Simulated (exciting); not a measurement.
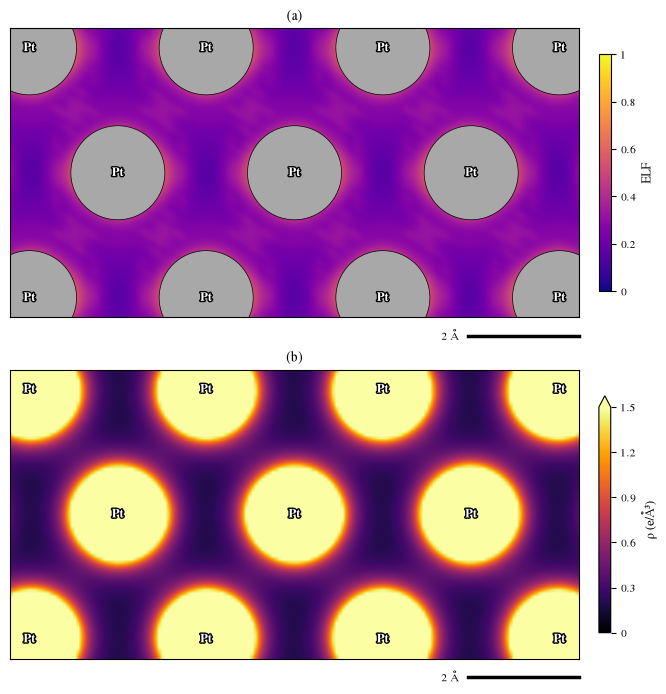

Pt. (a) ELF; (b) total electron density on the (11̄0) plane of the conventional cell. Grey discs cover the atomic cores in the ELF map.

Space group Im-3m; a structure from a database of computed crystals, not necessarily the ambient phase.

Theory: Kohn-Sham DFT of a periodic cell, PBE, all-electron LAPW+lo, shipped species files (exciting).

> Describe what can be read from this map.

- The plane passes through Pt nuclei.
- Pt–Pt (2.74 Å): ρ is about 0.4 e/Å³ halfway; the ELF is about 0.30 at the midpoint (no localised pair shows between them).
- Between the atoms the lowest density in this plane is 0.2 e/Å³.

The exciting run behind this took 64 s of wall time on one thread of Arm Neoverse V2. The host was shared, so the time is rough.
